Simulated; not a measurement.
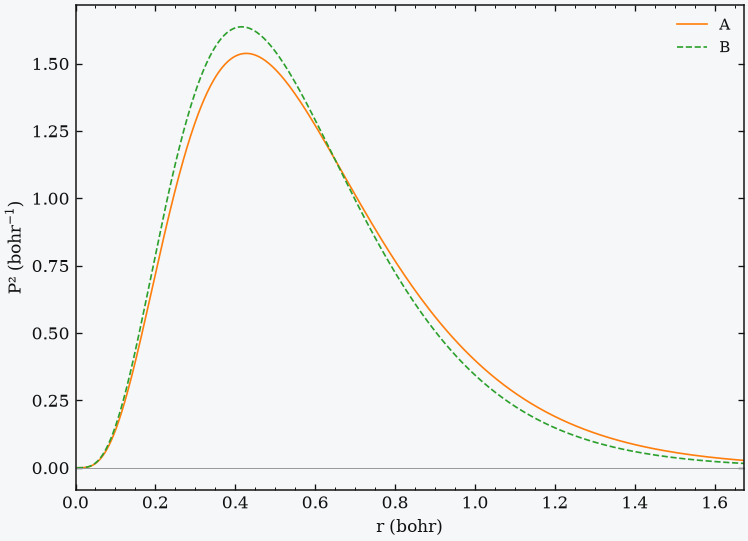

Two charge states of aluminium were computed: Al³⁺ in [Ne]; Al⁴⁺ in [He] 2s2 2p5. Method: scalar-relativistic Kohn-Sham, PBE, spin-unpolarised, spherical densities, finite nucleus; computed with the in-house radial solver.

The plot shows P² of the 2p orbital in both runs (large components where relativistic).

Question: Assign A and B.

Answer: A is Al³⁺ in [Ne] (⟨r⟩ = 0.597 bohr, eigenvalue −104.1 eV); B is Al⁴⁺ in [He] 2s2 2p5 (⟨r⟩ = 0.566 bohr, eigenvalue −138.7 eV). Fewer electrons screen less, so the orbital shrinks.

Run times: of two timed runs behind this, the shorter needed 0.05 s of wall time and the longer 0.06 s, on one thread (processor not recorded).
